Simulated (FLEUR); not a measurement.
# HoS: which magnetic order is lowest

A self-consistent run ends on one state, which hangs on the start. Several orders of HoS are started in FLEUR and their energies compared.

Main program and level: FLEUR MaX-R8.1; PBE with U = 6 eV on Ho f; all-electron FLAPW, Dirac cores, scalar-relativistic bands.

**1. Starting point**

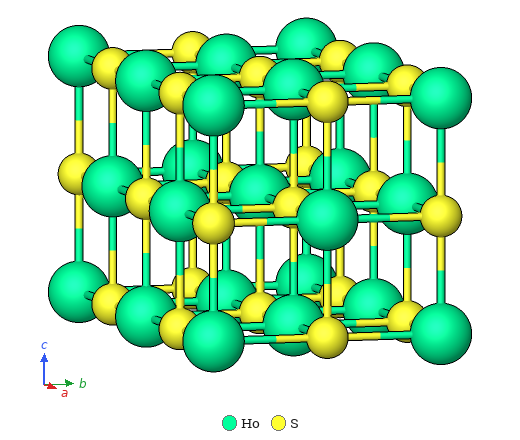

The starting structure, seen slightly off an axis (holmium green, sulfur yellow). 2×1×1 cells are drawn. This picture shows the conventional cell, with its axes. Some periodic images of atoms are drawn too.

As a file:

```xyz
2
Lattice="0.0000 2.7325 2.7325 2.7325 0.0000 2.7325 2.7325 2.7325 0.0000" Properties=species:S:1:pos:R:3 pbc="T T T"
Ho    0.0000    0.0000    0.0000
S     2.7325    2.7325    2.7325
```

**2. Order 1, typed as ferro +**

The parallel start comes first: it shows whether parallel moments hold. The U counters the self-interaction that shrinks the moments of a localised shell.

The file n_mmp_mat seeds the f occupations with whole cubic orbitals by Hund's first rule, so that the U acts from the first pass. inpgen writes inp.xml from crystal.txt; cutoffs, mixing, functional, smearing and local orbitals are then set in the file. The k list default-1 (kpts.xml, not shown) is a Γ-centred 8×8×8 mesh; where the ranks do not divide the number of points, some are split in two of half the weight.

The input, inp.xml:

```
<?xml version="1.0" encoding="UTF-8" standalone="no"?>
<fleurInput fleurInputVersion="0.39">
   <comment>
      HoS
   </comment>
   <calculationSetup>
      <cutoffs Kmax="3.77" Gmax="11.3" GmaxXC="11.3" numbands="0"/>
      <scfLoop itmax="130" minDistance="0.0001" maxIterBroyd="15" imix="Anderson" alpha="0.05" precondParam="0.0" spinf="2.0" sdNocoIR="T"/>
      <coreElectrons ctail="T" frcor="F" kcrel="0" coretail_lmax="0"/>
      <xcFunctional name="pbe" relativisticCorrections="F"/>
      <magnetism jspins="2"/>
      <soc l_soc="F" theta="0.0" phi="0.0" spav="F"/>
      <expertModes spex="0" secvar="F"/>
      <geometryOptimization l_f="F" forcealpha="1.0" forcemix="BFGS" epsdisp="0.00001" epsforce="0.00001"/>
      <ldaU l_linMix="F" mixParam="0.05" spinf="1.0"/>
   </calculationSetup>
   <cell>
      <bzIntegration valenceElectrons="27.0" mode="hist" fermiSmearingEnergy="0.00293995">
         <kPointListSelection listName="default-1"/>
         <xi:include xmlns:xi="http://www.w3.org/2001/XInclude" href="kpts.xml"> </xi:include>
      </bzIntegration>
      <xi:include xmlns:xi="http://www.w3.org/2001/XInclude" href="sym.xml"> </xi:include>
      <bulkLattice scale="1.0">
         <bravaisMatrix>
            <row-1>    0.0000000000000000     5.1636766354694998     5.1636766354694998</row-1>
            <row-2>    5.1636766354694998     0.0000000000000000     5.1636766354694998</row-2>
            <row-3>    5.1636766354694998     5.1636766354694998     0.0000000000000000</row-3>
         </bravaisMatrix>
      </bulkLattice>
   </cell>
   <atomSpecies>
      <species name="Holmium (H4.000" element="Ho" atomicNumber="67">
         <mtSphere radius="2.8" gridPoints="925" logIncrement="0.014"/>
         <atomicCutoffs lmax="10" lnonsphr="8"/>
         <electronConfig flipSpins="F">
            <coreConfig>(1s1/2) (2s1/2) (2p1/2) (2p3/2) (3s1/2) (3p1/2) (3p3/2) (4s1/2) (3d3/2) (3d5/2) (4p1/2) (4p3/2) (4d3/2) (4d5/2)</coreConfig>
            <valenceConfig>(5s1/2) (5p1/2) (5p3/2) (6s1/2) (4f5/2) (4f7/2)</valenceConfig>
            <stateOccupation state="(4f5/2)" spinUp="3.0" spinDown="1.7142857142857"/>
            <stateOccupation state="(4f7/2)" spinUp="4.0" spinDown="2.2857142857143"/>
         </electronConfig>
         <energyParameters s="6" p="6" d="5" f="4"/>
         <ldaU l="3" U="6.0" J="0.0" l_amf="F"/>
         <lo type="SCLO" l="0" n="5" eDeriv="0"/>
         <lo type="SCLO" l="1" n="5" eDeriv="0"/>
      </species>
      <species name="Sulfur (S)" element="S" atomicNumber="16">
         <mtSphere radius="1.99" gridPoints="659" logIncrement="0.018"/>
         <atomicCutoffs lmax="8" lnonsphr="6"/>
         <electronConfig flipSpins="F">
            <coreConfig>(1s1/2) (2s1/2) (2p1/2) (2p3/2)</coreConfig>
            <valenceConfig>(3s1/2) (3p1/2) (3p3/2)</valenceConfig>
            <stateOccupation state="(3p1/2)" spinUp="0.666667" spinDown="0.666667"/>
            <stateOccupation state="(3p3/2)" spinUp="1.333333" spinDown="1.333333"/>
         </electronConfig>
         <energyParameters s="3" p="3" d="3" f="4"/>
      </species>
   </atomSpecies>
   <atomGroups>
      <atomGroup species="Holmium (H4.000">
         <relPos label="                   1">.0000000000 .0000000000 .0000000000</relPos>
         <force calculate="T" relaxXYZ="TTT"/>
      </atomGroup>
      <atomGroup species="Sulfur (S)">
         <relPos label="                   2">1.000/2.000 1.000/2.000 1.000/2.000</relPos>
         <force calculate="T" relaxXYZ="TTT"/>
      </atomGroup>
   </atomGroups>
   <output dos="F" band="F" slice="F">
      <bandDOS minEnergy="-.5*Htr" maxEnergy="0.5*Htr" sigma="0.015" storeEVData="T"/>
      <plotting iplot="0" polar="F">
         <plot TwoD="T" vec1="  1.0  0.0  0.0" vec2="  0.0  1.0  0.0" vec3="  0.0  0.0  1.0" zero="  0.0  0.0  0.0" file="plot"/>
      </plotting>
      <moessbauerParams electricFieldGradient="F" isomerShift="F" coreHyperfine="F" valenceHyperfine="F"/>
   </output>
</fleurInput>
```

The input, crystal.txt:

```
HoS
&input film=F cartesian=F /
0.00000000000  2.73250000000  2.73250000000
2.73250000000  0.00000000000  2.73250000000
2.73250000000  2.73250000000  0.00000000000
1.8897261246
1.0 1.0 1.0

2
67 0.00000000000  0.00000000000  0.00000000000 : 4.000
16 0.50000000000  0.50000000000  0.50000000000

&kpt div1=8 div2=8 div3=8 gamma=T /
```

Launch:

```
$ OMP_NUM_THREADS=1 inpgen -f crystal.txt > inpgen.log  # inp.xml is then edited as shown
$ OMP_NUM_THREADS=1 mpirun -n 4 fleur_MPI > fleur.log
```

The program printed:

```text
Welcome to FLEUR        (www.flapw.de)
      MaX-Release 8.1          (www.max-centre.eu)

 ========== k-point set info ==========
 Selected k-point list: default-1
 k-point list type: mesh
 0 x 0 x 0
 Number of k points: 32

 ------------Calculation Setup---------------------------
 Number of MPI-tasks      :            4
 Number of PE/node        :            4
 Number of OMP-threads    :            1
 k-points in parallel     :            4
 pe's per k-point         :            1
 No of k-point loops      :            8
 Eigenvalue solver        :       lapack
 Number of basis functions:          274
 Approximate size of matrices (H+S) per k-point:         0.001 GB
 --------------------------------------------------------
 Iteration:     1   Distance:      55.26578601 me/bohr^3
 Iteration:     2   Distance:      51.01032911 me/bohr^3
 Iteration:     3   Distance:      43.99334082 me/bohr^3
 Iteration:     4   Distance:      57.38922756 me/bohr^3
 Iteration:     5   Distance:      46.88585907 me/bohr^3
 Iteration:     6   Distance:      10.01181178 me/bohr^3
 Iteration:     7   Distance:       4.80980287 me/bohr^3
 Iteration:     8   Distance:       3.33815023 me/bohr^3
 Iteration:     9   Distance:       3.50100442 me/bohr^3
 Iteration:    10   Distance:       1.85845927 me/bohr^3
 Iteration:    11   Distance:       1.42557991 me/bohr^3
 Iteration:    12   Distance:       1.08785832 me/bohr^3
 Iteration:    13   Distance:       0.51693780 me/bohr^3
 Iteration:    14   Distance:       0.25656173 me/bohr^3
 Iteration:    15   Distance:       0.04695630 me/bohr^3
 Iteration:    16   Distance:       0.04120096 me/bohr^3
 Iteration:    17   Distance:       0.03241988 me/bohr^3
 Iteration:    18   Distance:       0.01405918 me/bohr^3
 Iteration:    19   Distance:       0.01157052 me/bohr^3
 Iteration:    20   Distance:       0.00631705 me/bohr^3
 Iteration:    21   Distance:       0.00121594 me/bohr^3
 Iteration:    22   Distance:       0.00099136 me/bohr^3
 Iteration:    23   Distance:       0.00032328 me/bohr^3
 Iteration:    24   Distance:       0.00007789 me/bohr^3

 ********************************************************************
 Run finished successfully
 Stop message:
   all done
 ********************************************************************

--- out.xml (last complete iteration) ---
<iteration numberForCurrentRun="   24" overallNumber="   24">
         [... left out ...]
         <bandgap value="0.0446236291" units="eV"/>
         <sumValenceSingleParticleEnergies value="-3.6116934199" units="Htr"/>
         <FermiEnergy value="0.3913682561" units="Htr"/>
         <valenceDensity>
            <mtCharges spin="1">
               <mtCharge atomType="1" total="11.6226794" s="1.0861001" p="3.0365835" d="0.4895725" f="7.0022629"/>
               <mtCharge atomType="2" total="1.9733543" s="0.6693109" p="1.2762199" d="0.0265185" f="0.0010836"/>
            </mtCharges>
            <mtCharges spin="2">
               <mtCharge atomType="1" total="7.6908756" s="1.0821788" p="3.0270764" d="0.4574641" f="3.1159704"/>
               <mtCharge atomType="2" total="1.9867608" s="0.6714480" p="1.2865975" d="0.0274820" f="0.0010426"/>
            </mtCharges>
            <spinDependentCharge spin="1" total="15.4569716" interstitial="1.8609378" mtSpheres="13.5960338"/>
            <spinDependentCharge spin="2" total="11.5430284" interstitial="1.8653920" mtSpheres="9.6776364"/>
            <totalCharge value="27.0000000000"/>
         </valenceDensity>
         [... left out ...]
         <allElectronCharges>
            <spinDependentCharge spin="1" total="43.4569716" interstitial="1.8610810" mtSpheres="41.5958906"/>
            <spinDependentCharge spin="2" total="39.5430284" interstitial="1.8655354" mtSpheres="37.6774929"/>
            <totalCharge value="82.9999999897"/>
         </allElectronCharges>
         <magneticMomentsInMTSpheres units="muBohr">
            <globalMagMoment atomType="1" vec="0.00000   0.00000   3.93180"/>
            <localMagMoment atomType="1" vec="0.00000   0.00000   3.93180"/>
            <globalMagMoment atomType="2" vec="0.00000   0.00000  -0.01341"/>
            <localMagMoment atomType="2" vec="0.00000   0.00000  -0.01341"/>
         </magneticMomentsInMTSpheres>
         <moessbauerParams unitsHFF="kG" unitsIS="e/bohr^3" unitsEFG="Htr/bohr^2">
         </moessbauerParams>
         <totalEnergy value="   -13027.8851754601" units="Htr">
            <sumOfEigenvalues value="    -7970.5188340422">
               <coreElectrons value="-7966.9071406223"/>
               <valenceElectrons value="-3.6116934199"/>
            </sumOfEigenvalues>
            <densityCoulombPotentialIntegral value="-21878.8754506399"/>
            <densityEffectivePotentialIntegral value="-22267.6152961973"/>
            <chargeDenXCDenIntegral value="-297.6090160763"/>
            <FockExchangeEnergyValence value="0.0000000000"/>
            <FockExchangeEnergyCore value="0.0000000000"/>
            <atomTypeDependentContributions atomType="1">
               <electronNucleiInteractionDifferentMTs value="15578.3818790292"/>
               <MadelungTerm value="-30.3290688579"/>
            </atomTypeDependentContributions>
            <atomTypeDependentContributions atomType="2">
               <electronNucleiInteractionDifferentMTs value="470.3992845701"/>
               <MadelungTerm value="-9.9257180501"/>
            </atomTypeDependentContributions>
            <dftUCorrection value="-1.1010542882"/>
            <tkbTimesEntropy value="0.0010748906"/>
            <freeEnergy value="-13027.8862503508"/>
            <extrapolationTo0K value="-13027.8857129055"/>
         </totalEnergy>
         <ldaUDensityMatrix>
            <densityMatrixFor spin="1" atomType="1" uIndex="1" l="3" U="6.00000000" J="0.00000000">
               (+1.00155,+0.00000) (+0.00000,+0.00000) (+0.00000,+0.00000) (+0.00000,+0.00000) (+0.00268,+0.00000) (+0.00000,+0.00000) (+0.00000,+0.00000)
               (+0.00000,+0.00000) (+0.99760,+0.00000) (+0.00000,+0.00000) (+0.00000,+0.00000) (+0.00000,+0.00000) (+0.00050,+0.00000) (+0.00000,+0.00000)
               (+0.00000,+0.00000) (+0.00000,+0.00000) (+1.00017,+0.00000) (+0.00000,+0.00000) (+0.00000,+0.00000) (+0.00000,+0.00000) (+0.00268,+0.00000)
               (+0.00000,+0.00000) (+0.00000,+0.00000) (+0.00000,+0.00000) (+1.00363,+0.00000) (+0.00000,+0.00000) (+0.00000,+0.00000) (+0.00000,+0.00000)
               (+0.00268,+0.00000) (+0.00000,+0.00000) (+0.00000,+0.00000) (+0.00000,+0.00000) (+1.00017,+0.00000) (+0.00000,+0.00000) (+0.00000,+0.00000)
               (+0.00000,+0.00000) (+0.00050,+0.00000) (+0.00000,+0.00000) (+0.00000,+0.00000) (+0.00000,+0.00000) (+0.99760,+0.00000) (+0.00000,+0.00000)
               (+0.00000,+0.00000) (+0.00000,+0.00000) (+0.00268,+0.00000) (+0.00000,+0.00000) (+0.00000,+0.00000) (+0.00000,+0.00000) (+1.00155,+0.00000)
            </densityMatrixFor>
            <densityMatrixFor spin="2" atomType="1" uIndex="1" l="3" U="6.00000000" J="0.00000000">
               (+0.39826,+0.00000) (+0.00000,+0.00000) (+0.00000,+0.00000) (+0.00000,+0.00000) (-0.46323,+0.00000) (+0.00000,+0.00000) (+0.00000,+0.00000)
               (+0.00000,+0.00000) (+0.50254,+0.00000) (+0.00000,+0.00000) (+0.00000,+0.00000) (+0.00000,+0.00000) (+0.49375,+0.00000) (+0.00000,+0.00000)
               (+0.00000,+0.00000) (+0.00000,+0.00000) (+0.63747,+0.00000) (+0.00000,+0.00000) (+0.00000,+0.00000) (+0.00000,+0.00000) (-0.46323,+0.00000)
               (+0.00000,+0.00000) (+0.00000,+0.00000) (+0.00000,+0.00000) (+0.03944,+0.00000) (+0.00000,+0.00000) (+0.00000,+0.00000) (+0.00000,+0.00000)
               (-0.46323,+0.00000) (+0.00000,+0.00000) (+0.00000,+0.00000) (+0.00000,+0.00000) (+0.63747,+0.00000) (+0.00000,+0.00000) (+0.00000,+0.00000)
               (+0.00000,+0.00000) (+0.49375,+0.00000) (+0.00000,+0.00000) (+0.00000,+0.00000) (+0.00000,+0.00000) (+0.50254,+0.00000) (+0.00000,+0.00000)
               (+0.00000,+0.00000) (+0.00000,+0.00000) (-0.46323,+0.00000) (+0.00000,+0.00000) (+0.00000,+0.00000) (+0.00000,+0.00000) (+0.39826,+0.00000)
            </densityMatrixFor>
         </ldaUDensityMatrix>
         <ldaUDensityMatrixConvergence>
            <distance spin="1" distance="0.000000"/>
            <distance spin="2" distance="0.000003"/>
         </ldaUDensityMatrixConvergence>
         <densityConvergence units="me/bohr^3">
            <chargeDensity spin="1" distance="0.0000253199"/>
            <chargeDensity spin="2" distance="0.0000655451"/>
            <overallChargeDensity distance="0.0000778922"/>
            <spinDensity distance="0.0000617036"/>
         </densityConvergence>
      </iteration>
```

It took 17 s on 4 MPI ranks of Arm Neoverse V2, shared host; peak memory 0.23 GiB; 69 s of CPU time.

Spin moment in the muffin-tin sphere by atom:

```
atom  spin moment in the muffin-tin sphere (μB)
 Ho1                                       3.93
  S2                                      -0.01
```

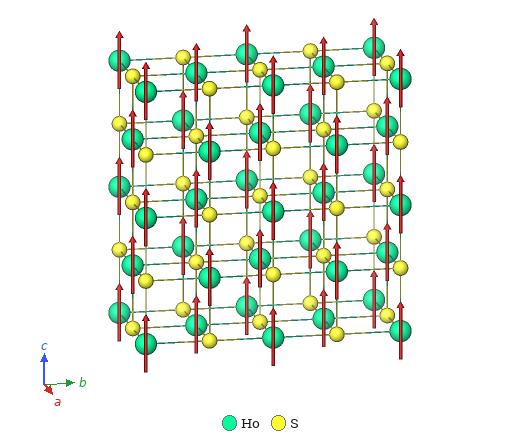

Spin moment in the muffin-tin sphere as arrows, the longest 3.93 μB. Up and down stand for the sign. Arrows give size and sign along the axis of quantisation, drawn up and down the page. 1×2×2 conventional cells are drawn. Some periodic images of atoms are drawn too.

This step gave:

```
free energy                                                       : -354506.8447 eV
program's band gap on this mesh (in a metal only a level spacing) : 0.04462 eV
magnetization                                                     : 3.914 μB
final state                                                       : ferromagnetic
```

After 24 cycles the largest moment stands at 3.93 μB.

(Continued in part 2 of 3.)

[Logs and program files are shortened in this print: banners, set-up blocks, solver, clock and traceback lines can be left out without a mark of their own.]

[Logs are printed without paths, hosts, clocks, repeated set-up lines and the standing remarks that a program may print on its own settings, such as how far it seeks lower states.]

[Hosts, paths, dates, database ids (printed as entryN), source tags and the programs' standing remarks are cut or masked in the printed files.]

[Where a cell is said to come from a database of computed structures, the database is the Materials Project.]
